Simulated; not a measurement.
**C₆H₉N: single points with varied inputs**

How do the results and run time of C₆H₉N respond when the settings are drawn wide?

The runs use an electronic-structure code, Gaussian basis; the settings change from run to run.

## (1) The molecule

The geometry comes from an earlier relaxation with PBE0-D4 in a triple-zeta def2 set; it is a stationary point, not always the lowest conformer.

16 atoms, charge 0, spin multiplicity 1.

Atoms are counted from 1 here; the program's logs count them from 0.

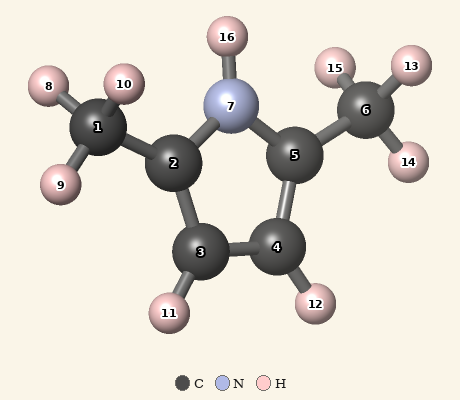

The structure; carbon dark grey, nitrogen light blue, hydrogen pink; atoms are numbered from 1 in the order of the file.

Coordinates:

```mol
C6H9N
  3D, bonds by distance, orders not assigned

 16 16  0  0  0  0  0  0  0  0999 V2000
    1.3729   -0.2257    2.1270 C   0  0
    0.7152   -0.3499    0.8027 C   0  0
    0.8524   -1.2856   -0.1896 C   0  0
   -0.0188   -0.9228   -1.2503 C   0  0
   -0.6691    0.2266   -0.8827 C   0  0
   -1.6822    1.0462   -1.5924 C   0  0
   -0.2111    0.5587    0.3645 N   0  0
    0.6504   -0.2471    2.9498 H   0  0
    2.0633   -1.0562    2.2737 H   0  0
    1.9479    0.7021    2.2166 H   0  0
    1.5106   -2.1403   -0.1533 H   0  0
   -0.1572   -1.4454   -2.1846 H   0  0
   -1.3318    2.0676   -1.7753 H   0  0
   -1.9062    0.5969   -2.5598 H   0  0
   -2.6218    1.1146   -1.0340 H   0  0
   -0.5144    1.3604    0.8878 H   0  0
  1  2  8  0
  2  3  8  0
  3  4  8  0
  4  5  8  0
  5  6  8  0
  5  7  8  0
  1  8  8  0
  1  9  8  0
  1 10  8  0
  3 11  8  0
  4 12  8  0
  6 13  8  0
  6 14  8  0
  6 15  8  0
  7 16  8  0
  2  7  8  0
M  END
```

## (2) MP2/6-31G*

This run has a grid of angular degree 23, finite nuclei.

File in.yaml:

```yaml
crystal:
  periodic: [false, false, false]
  atoms:
    - {symbol: C, position_ang: [1.372884, -0.225713, 2.127006]}
    - {symbol: C, position_ang: [0.715155, -0.349863, 0.802719]}
    - {symbol: C, position_ang: [0.852351, -1.285634, -0.189591]}
    - {symbol: C, position_ang: [-0.018800, -0.922850, -1.250317]}
    - {symbol: C, position_ang: [-0.669069, 0.226581, -0.882725]}
    - {symbol: C, position_ang: [-1.682154, 1.046223, -1.592394]}
    - {symbol: N, position_ang: [-0.211113, 0.558684, 0.364463]}
    - {symbol: H, position_ang: [0.650390, -0.247074, 2.949755]}
    - {symbol: H, position_ang: [2.063342, -1.056239, 2.273731]}
    - {symbol: H, position_ang: [1.947864, 0.702090, 2.216643]}
    - {symbol: H, position_ang: [1.510572, -2.140309, -0.153336]}
    - {symbol: H, position_ang: [-0.157163, -1.445412, -2.184569]}
    - {symbol: H, position_ang: [-1.331844, 2.067626, -1.775328]}
    - {symbol: H, position_ang: [-1.906248, 0.596923, -2.559831]}
    - {symbol: H, position_ang: [-2.621773, 1.114574, -1.033989]}
    - {symbol: H, position_ang: [-0.514405, 1.360382, 0.887766]}
basis:
  gaussian: {orbitals: "6-31G*", final_grid: {core_spheres: 8, valence_spheres: 7, degree: 23}, nuclear_model: gaussian}
hamiltonian: {xc: {name: HF}}
correlation: {method: mp2}
```

Launch:

```sh
dft run in.yaml --threads 2 --pin off --events-out ev --progress --plain --max-ram 22528MiB --backend cpu
```

The log of the run:

```text
Functional definition: HF
  name "HF"
  cite "Fock, Z. Phys. 61, 126 (1930) doi:10.1007/BF01340294"
  parent pbe
  exchange = exact_x
  correlation = 0
1298 factors; integrals over basis functions are off by at most 7.5e-4 eV
mean field evaluation 1: about -7802.9469 eV, gradient 3.5e1 eV
mean field evaluation 2: about -7802.9536 eV, gradient 3.5e1 eV
mean field evaluation 4: about -7806.5560 eV, gradient 4.2e0 eV
mean field evaluation 8: about -7806.6081 eV, gradient 3.6e-4 eV
mean field -7806.60810829 eV, -286.8875564706 hartree, gradient 3.1e-6 eV, S^2 0.000000; 0 other end points of the search recorded, 0 dependent functions left out
7 core orbitals not correlated: weight in the atoms' cores, before any rotation towards them, 1.000 or more for the frozen orbitals, at most 0.000 for the correlated occupied ones
reference -7806.60810829 eV, -286.8875564706 hartree; 19, 19 occupied and 97, 97 virtual orbitals, 1298 factors
second order -25.49197939 eV of doubles, -0.00000000 eV of singles
Total energy: -7832.10008768 eV, -287.8243694342 hartree
```

Run time: 1.6 s. Hardware: 2 threads of AMD EPYC 7R13, shared host; peak memory 0.3 GiB.

## (3) SPW92/STO-3G

This run has high accuracy.

Edit in.yaml of step 2 so:

```diff
@@ -20,4 +20,5 @@
 basis:
-  gaussian: {orbitals: "6-31G*", final_grid: {core_spheres: 8, valence_spheres: 7, degree: 23}, nuclear_model: gaussian}
-hamiltonian: {xc: {name: HF}}
-correlation: {method: mp2}
+  gaussian: {orbitals: STO-3G}
+hamiltonian: {xc: {name: SPW92}}
+accuracy: high
+output: {forces: true}
```

The command is unchanged.

The log of the run:

```text
Functional definition: SPW92
  name "SPW92"
  cite "Dirac, Proc. Camb. Phil. Soc. 26, 376 (1930) doi:10.1017/S0305004100016108"
  cite "Slater, Phys. Rev. 81, 385 (1951) doi:10.1103/PhysRev.81.385"
  cite "Perdew & Wang, Phys. Rev. B 45, 13244 (1992) doi:10.1103/PhysRevB.45.13244"
  exchange = slater_x
  correlation = pw_c
999 factors; integrals over basis functions are off by at most 4.1e-9 eV
mean field evaluation 1: about -7690.1519 eV, gradient 1.4e1 eV
mean field evaluation 2: about -7687.9915 eV, gradient 3.0e1 eV
mean field evaluation 4: about -7690.7397 eV, gradient 1.2e0 eV
mean field evaluation 8: about -7690.5261 eV, gradient 3.6e-2 eV
mean field evaluation 16: about -7690.5261 eV, gradient 3.0e-6 eV
mean field -7690.52613625 eV, -282.6216226813 hartree, gradient 1.2e-8 eV, S^2 0.000000; 0 other end points of the search recorded, 0 dependent functions left out
the calculation of the forces begins
reference -7690.52613934 eV, -282.6216227951 hartree; 26, 26 occupied and 18, 18 virtual orbitals, 999 factors
Total energy: -7690.52613934 eV, -282.6216227951 hartree
Atom 0 at     1.372884    -0.225713     2.127006 Å, force     0.172174     0.076196     0.408900 eV/Å
Atom 1 at     0.715155    -0.349863     0.802719 Å, force     0.831014    -0.571957     0.714946 eV/Å
Atom 2 at     0.852351    -1.285634    -0.189591 Å, force    -0.032833    -0.398614    -0.582197 eV/Å
Atom 3 at    -0.018800    -0.922850    -1.250317 Å, force     0.401438    -0.578621    -0.054756 eV/Å
Atom 4 at    -0.669069     0.226581    -0.882725 Å, force    -0.630023     0.036587    -1.063720 eV/Å
Atom 5 at    -1.682154     1.046223    -1.592394 Å, force    -0.308063     0.276285    -0.176066 eV/Å
Atom 6 at    -0.211113     0.558684     0.364463 Å, force     0.016306    -0.038358    -0.026357 eV/Å
Atom 7 at     0.650390    -0.247074     2.949755 Å, force    -0.291264     0.008171     0.293331 eV/Å
Atom 8 at     2.063342    -1.056239     2.273731 Å, force     0.268099    -0.356541     0.010213 eV/Å
Atom 9 at     1.947864     0.702090     2.216643 Å, force     0.195934     0.364600     0.018897 eV/Å
Atom 10 at     1.510572    -2.140309    -0.153336 Å, force     0.363276    -0.483693     0.002510 eV/Å
Atom 11 at    -0.157163    -1.445412    -2.184569 Å, force    -0.065002    -0.306234    -0.517531 eV/Å
Atom 12 at    -1.331844     2.067626    -1.775328 Å, force     0.145268     0.385771    -0.042523 eV/Å
Atom 13 at    -1.906248     0.596923    -2.559831 Å, force    -0.054769    -0.221919    -0.383454 eV/Å
Atom 14 at    -2.621773     1.114574    -1.033989 Å, force    -0.338399     0.027605     0.236020 eV/Å
Atom 15 at    -0.514405     1.360382     0.887766 Å, force    -0.673157     1.780725     1.161787 eV/Å
Dipole moment:    -0.137399     0.363581     0.237196 e Å
```

Run time: 2.5 s. Hardware: 2 threads of AMD EPYC 7R13, shared host.

Largest force 2.230 eV/Å, dipole 2.19 D.

## (4) B97M-V/cc-pVTZ-DK

Options: coordinates scaled by 0.96, high accuracy.

File in.yaml:

```yaml
crystal:
  periodic: [false, false, false]
  atoms:
    - {symbol: C, position_ang: [1.317969, -0.216685, 2.041926]}
    - {symbol: C, position_ang: [0.686548, -0.335868, 0.770610]}
    - {symbol: C, position_ang: [0.818257, -1.234209, -0.182008]}
    - {symbol: C, position_ang: [-0.018048, -0.885936, -1.200304]}
    - {symbol: C, position_ang: [-0.642306, 0.217518, -0.847416]}
    - {symbol: C, position_ang: [-1.614868, 1.004374, -1.528698]}
    - {symbol: N, position_ang: [-0.202669, 0.536337, 0.349885]}
    - {symbol: H, position_ang: [0.624375, -0.237191, 2.831765]}
    - {symbol: H, position_ang: [1.980808, -1.013990, 2.182781]}
    - {symbol: H, position_ang: [1.869950, 0.674007, 2.127977]}
    - {symbol: H, position_ang: [1.450149, -2.054697, -0.147202]}
    - {symbol: H, position_ang: [-0.150876, -1.387596, -2.097187]}
    - {symbol: H, position_ang: [-1.278570, 1.984921, -1.704315]}
    - {symbol: H, position_ang: [-1.829998, 0.573047, -2.457438]}
    - {symbol: H, position_ang: [-2.516902, 1.069991, -0.992630]}
    - {symbol: H, position_ang: [-0.493829, 1.305966, 0.852256]}
basis:
  gaussian: {orbitals: cc-pVTZ-DK}
hamiltonian: {xc: {name: B97M-V}}
accuracy: high
```

Launch:

```sh
dft run in.yaml --threads 2 --pin off --events-out ev --progress --plain --max-ram 22528MiB --backend cuda --devices 0, --max-vram 18GiB
```

The log of the run:

```text
Functional definition: B97M-V
  name "B97M-V"
  cite "Mardirossian & Head-Gordon, J. Chem. Phys. 142, 074111 (2015) doi:10.1063/1.4907719"
  cite "Becke, J. Chem. Phys. 107, 8554 (1997) doi:10.1063/1.475007"
  cite "Vydrov & Van Voorhis, J. Chem. Phys. 133, 244103 (2010) doi:10.1063/1.3521275"
  # Of w^i u^j: cxij and so on, Table III.
  parameter cx00 = 1.000
  parameter cx01 = 1.308
  parameter cx02 = 1.901
  parameter cx10 = 0.416
  parameter cx11 = 3.070
  parameter css00 = 1.000
  parameter css02 = -1.855
  parameter css10 = -5.668
  parameter css32 = -20.497
  parameter css42 = -20.364
  parameter cos00 = 1.000
  parameter cos01 = 1.573
  parameter cos03 = -6.298
  parameter cos10 = 2.535
  parameter cos32 = -6.427
  parameter b = 6.0
  parameter c = 0.01
  gx(w, u) = cx00 + cx01*u + cx02*u^2 + (cx10 + cx11*u)*w
  gss(w, u) = css00 + css02*u^2 + css10*w + (css32*w^3 + css42*w^4)*u^2
  gos(w, u) = cos00 + cos01*u + cos03*u^3 + cos10*w + cos32*w^3*u^2
  exchange = spin_sum(e_x_unif_s*gx(b97_w, b97_u_x))
  correlation = spin_sum(e_c_pw_mod_same_spin*gss(b97_w, b97_u_same))
      + integral(e_c_pw_mod_opposite_spin*gos(b97_w_opposite, b97_u_opposite)) + vv10(b, c)
6097 factors; integrals over basis functions are off by at most 2.1e-8 eV
mean field evaluation 1: about -7847.2807 eV, gradient 8.5e1 eV
mean field evaluation 2: about -7834.1844 eV, gradient 1.1e2 eV
mean field evaluation 4: about -7863.9332 eV, gradient 6.4e0 eV
mean field evaluation 8: about -7864.0322 eV, gradient 1.6e-1 eV
mean field evaluation 16: about -7864.0323 eV, gradient 2.0e-5 eV
mean field -7864.03225071 eV, -288.9978547811 hartree, gradient 7.0e-8 eV, S^2 0.000000; 0 other end points of the search recorded, 0 dependent functions left out
reference -7864.03225793 eV, -288.9978550464 hartree; 26, 26 occupied and 310, 310 virtual orbitals, 6097 factors
Total energy: -7864.03225793 eV, -288.9978550464 hartree
Relativity: scalar
```

Wall time 12 s (1 × H100 (card shared with other runs) with 2 threads of AMD EPYC 7R13, shared host); peak host memory 1.7 GiB.

## (5) SPW92/aug-pcseg-2

Options: density fitting with cc-pVTZ-jkfit, relativity set to scalar.

File in.yaml:

```yaml
crystal:
  periodic: [false, false, false]
  atoms:
    - {symbol: C, position_ang: [1.372884, -0.225713, 2.127006]}
    - {symbol: C, position_ang: [0.715155, -0.349863, 0.802719]}
    - {symbol: C, position_ang: [0.852351, -1.285634, -0.189591]}
    - {symbol: C, position_ang: [-0.018800, -0.922850, -1.250317]}
    - {symbol: C, position_ang: [-0.669069, 0.226581, -0.882725]}
    - {symbol: C, position_ang: [-1.682154, 1.046223, -1.592394]}
    - {symbol: N, position_ang: [-0.211113, 0.558684, 0.364463]}
    - {symbol: H, position_ang: [0.650390, -0.247074, 2.949755]}
    - {symbol: H, position_ang: [2.063342, -1.056239, 2.273731]}
    - {symbol: H, position_ang: [1.947864, 0.702090, 2.216643]}
    - {symbol: H, position_ang: [1.510572, -2.140309, -0.153336]}
    - {symbol: H, position_ang: [-0.157163, -1.445412, -2.184569]}
    - {symbol: H, position_ang: [-1.331844, 2.067626, -1.775328]}
    - {symbol: H, position_ang: [-1.906248, 0.596923, -2.559831]}
    - {symbol: H, position_ang: [-2.621773, 1.114574, -1.033989]}
    - {symbol: H, position_ang: [-0.514405, 1.360382, 0.887766]}
basis:
  gaussian: {orbitals: aug-pcseg-2, fitting: {mean_field: cc-pVTZ-jkfit}}
hamiltonian: {xc: {name: SPW92}, pseudopotentials: {relativity: scalar}}
output: {forces: true}
```

The command is unchanged.

The log of the run:

```text
Functional definition: SPW92
  name "SPW92"
  cite "Dirac, Proc. Camb. Phil. Soc. 26, 376 (1930) doi:10.1017/S0305004100016108"
  cite "Slater, Phys. Rev. 81, 385 (1951) doi:10.1103/PhysRev.81.385"
  cite "Perdew & Wang, Phys. Rev. B 45, 13244 (1992) doi:10.1103/PhysRevB.45.13244"
  exchange = slater_x
  correlation = pw_c
823 factors; integrals over basis functions are off by at most 7.8e-1 eV
mean field evaluation 1: about -7767.2594 eV, gradient 1.1e2 eV
mean field evaluation 2: about -7623.0655 eV, gradient 2.2e2 eV
mean field evaluation 4: about -7792.9133 eV, gradient 1.7e1 eV
mean field evaluation 8: about -7793.6214 eV, gradient 5.4e-1 eV
mean field evaluation 16: about -7793.6336 eV, gradient 1.2e-4 eV
mean field -7793.63364695 eV, -286.4107538108 hartree, gradient 5.2e-5 eV, S^2 0.000000; 0 other end points of the search recorded, 2 dependent functions left out
the calculation of the forces begins
reference -7793.63372752 eV, -286.4107567716 hartree; 26, 26 occupied and 501, 501 virtual orbitals, 823 factors
Total energy: -7793.63372752 eV, -286.4107567716 hartree
Relativity: scalar
Atom 0 at     1.372884    -0.225713     2.127006 Å, force    -0.303087    -0.012548    -0.552576 eV/Å
Atom 1 at     0.715155    -0.349863     0.802719 Å, force     0.094571     0.120070     0.324561 eV/Å
Atom 2 at     0.852351    -1.285634    -0.189591 Å, force    -0.293692     0.244014    -0.195444 eV/Å
Atom 3 at    -0.018800    -0.922850    -1.250317 Å, force     0.183812     0.045900     0.384846 eV/Å
Atom 4 at    -0.669069     0.226581    -0.882725 Å, force    -0.237075     0.258037    -0.078673 eV/Å
Atom 5 at    -1.682154     1.046223    -1.592394 Å, force     0.428323    -0.316873     0.337580 eV/Å
Atom 6 at    -0.211113     0.558684     0.364463 Å, force     0.192597    -0.509260    -0.332208 eV/Å
Atom 7 at     0.650390    -0.247074     2.949755 Å, force    -0.179958    -0.009589     0.217882 eV/Å
Atom 8 at     2.063342    -1.056239     2.273731 Å, force     0.184731    -0.226056     0.033283 eV/Å
Atom 9 at     1.947864     0.702090     2.216643 Å, force     0.153704     0.235367     0.029209 eV/Å
Atom 10 at     1.510572    -2.140309    -0.153336 Å, force     0.208262    -0.262938     0.020641 eV/Å
Atom 11 at    -0.157163    -1.445412    -2.184569 Å, force    -0.050571    -0.155906    -0.293307 eV/Å
Atom 12 at    -1.331844     2.067626    -1.775328 Å, force     0.084909     0.264103    -0.054407 eV/Å
Atom 13 at    -1.906248     0.596923    -2.559831 Å, force    -0.055658    -0.125849    -0.259797 eV/Å
Atom 14 at    -2.621773     1.114574    -1.033989 Å, force    -0.247236     0.018317     0.135970 eV/Å
Atom 15 at    -0.514405     1.360382     0.887766 Å, force    -0.163631     0.433212     0.282439 eV/Å
Dipole moment:    -0.125154     0.331369     0.216125 e Å
```

It took 4.5 s on 1 × H100 (card shared with other runs) with 2 threads of AMD EPYC 7R13, shared host; peak host memory 1 GiB.

Largest force 0.638 eV/Å, dipole 1.99 D.

## (6) B3LYP/6-31G*

This run has charge -1, multiplicity 2, coordinates scaled by 1.25, D4 dispersion, high accuracy.

File in.yaml:

```yaml
crystal:
  periodic: [false, false, false]
  atoms:
    - {symbol: C, position_ang: [1.716106, -0.282142, 2.658757]}
    - {symbol: C, position_ang: [0.893943, -0.437329, 1.003399]}
    - {symbol: C, position_ang: [1.065439, -1.607042, -0.236989]}
    - {symbol: C, position_ang: [-0.023500, -1.153562, -1.562896]}
    - {symbol: C, position_ang: [-0.836336, 0.283227, -1.103406]}
    - {symbol: C, position_ang: [-2.102692, 1.307779, -1.990492]}
    - {symbol: N, position_ang: [-0.263892, 0.698355, 0.455579]}
    - {symbol: H, position_ang: [0.812988, -0.308843, 3.687194]}
    - {symbol: H, position_ang: [2.579177, -1.320299, 2.842163]}
    - {symbol: H, position_ang: [2.434830, 0.877613, 2.770804]}
    - {symbol: H, position_ang: [1.888215, -2.675386, -0.191669]}
    - {symbol: H, position_ang: [-0.196453, -1.806765, -2.730712]}
    - {symbol: H, position_ang: [-1.664805, 2.584532, -2.219161]}
    - {symbol: H, position_ang: [-2.382809, 0.746154, -3.199789]}
    - {symbol: H, position_ang: [-3.277216, 1.393217, -1.292487]}
    - {symbol: H, position_ang: [-0.643007, 1.700477, 1.109708]}
basis:
  gaussian: {orbitals: "6-31G*"}
total_charge: -1
magnetization: {spin_polarized: true, initial_magnetization: 1}
hamiltonian: {xc: {name: B3LYP}, dispersion: d4}
accuracy: high
output: {forces: true}
```

Launch:

```sh
dft run in.yaml --threads 2 --pin off --events-out ev --progress --plain --max-ram 22528MiB --backend cpu
```

The log of the run:

```text
Functional definition: B3LYP
  name "B3LYP"
  cite "Stephens, Devlin, Chabalowski & Frisch, J. Phys. Chem. 98, 11623 (1994) doi:10.1021/j100096a001"
  cite "Becke, Phys. Rev. A 38, 3098 (1988) doi:10.1103/PhysRevA.38.3098"
  cite "Lee, Yang & Parr, Phys. Rev. B 37, 785 (1988) doi:10.1103/PhysRevB.37.785"
  cite "Vosko, Wilk & Nusair, Can. J. Phys. 58, 1200 (1980) doi:10.1139/p80-159"
  parameter a0 = 0.2
  parameter ax = 0.72
  parameter ac = 0.81
  exchange = (1 - a0 - ax)*slater_x + ax*b88_x + a0*exact_x
  correlation = (1 - ac)*vwn_rpa_c + ac*lyp_c
3016 factors; integrals over basis functions are off by at most 3.2e-8 eV
mean field evaluation 1: about -7838.2840 eV, gradient 1.9e1 eV
mean field evaluation 2: about -7833.7135 eV, gradient 3.6e1 eV
mean field evaluation 4: about -7840.2734 eV, gradient 2.8e0 eV
mean field evaluation 8: about -7840.4451 eV, gradient 6.1e-1 eV
mean field evaluation 16: about -7840.4495 eV, gradient 3.1e-2 eV
mean field evaluation 32: about -7840.4496 eV, gradient 1.0e-4 eV
mean field evaluation 64: about -7840.4496 eV, gradient 2.9e-8 eV
mean field evaluation 96: about -7839.8005 eV, gradient 2.1e0 eV
mean field -7840.44955147 eV, -288.1312065689 hartree, gradient 2.8e-8 eV, S^2 0.762648; 8 other end points of the search recorded, 0 dependent functions left out
the calculation of the forces begins
reference -7840.44961073 eV, -288.1312087469 hartree; 27, 26 occupied and 96, 97 virtual orbitals, 3016 factors
Total energy: -7841.00470422 eV, -288.1516080562 hartree
Atom 0 at     1.716106    -0.282142     2.658757 Å, force     0.573575    -0.442361     0.435486 eV/Å
Atom 1 at     0.893943    -0.437329     1.003399 Å, force    -0.775454    -1.055286    -2.764260 eV/Å
Atom 2 at     1.065439    -1.607042    -0.236989 Å, force    -1.613083     2.769196     0.803745 eV/Å
Atom 3 at    -0.023500    -1.153562    -1.562896 Å, force    -0.266494     2.209022     2.442536 eV/Å
Atom 4 at    -0.836336     0.283227    -1.103406 Å, force     2.011716    -2.216357     0.629876 eV/Å
Atom 5 at    -2.102692     1.307779    -1.990492 Å, force    -0.396605    -0.038667    -0.745396 eV/Å
Atom 6 at    -0.263892     0.698355     0.455579 Å, force     0.665925    -1.765859    -1.150598 eV/Å
Atom 7 at     0.812988    -0.308843     3.687194 Å, force     2.728418     0.131470    -3.191002 eV/Å
Atom 8 at     2.579177    -1.320299     2.842163 Å, force    -2.346000     2.976238    -0.299631 eV/Å
Atom 9 at     2.434830     0.877613     2.770804 Å, force    -2.258928    -3.516752    -0.367077 eV/Å
Atom 10 at     1.888215    -2.675386    -0.191669 Å, force    -2.738778     3.473633    -0.259290 eV/Å
Atom 11 at    -0.196453    -1.806765    -2.730712 Å, force     0.649190     2.061047     3.868438 eV/Å
Atom 12 at    -1.664805     2.584532    -2.219161 Å, force    -1.322347    -3.907003     0.769518 eV/Å
Atom 13 at    -2.382809     0.746154    -3.199789 Å, force     0.627364     1.736694     3.322925 eV/Å
Atom 14 at    -3.277216     1.393217    -1.292487 Å, force     3.641186    -0.245879    -2.079605 eV/Å
Atom 15 at    -0.643007     1.700477     1.109708 Å, force     0.820315    -2.169136    -1.415663 eV/Å
Dipole moment:    -0.010089     0.026628     0.017407 e Å
```

Run time: 42 s. Hardware: 2 threads of AMD EPYC 7R13, shared host; peak memory 0.91 GiB.

Largest force 4.431 eV/Å, ⟨S²⟩ 0.763.

(Part 1 of 2 ends here.)
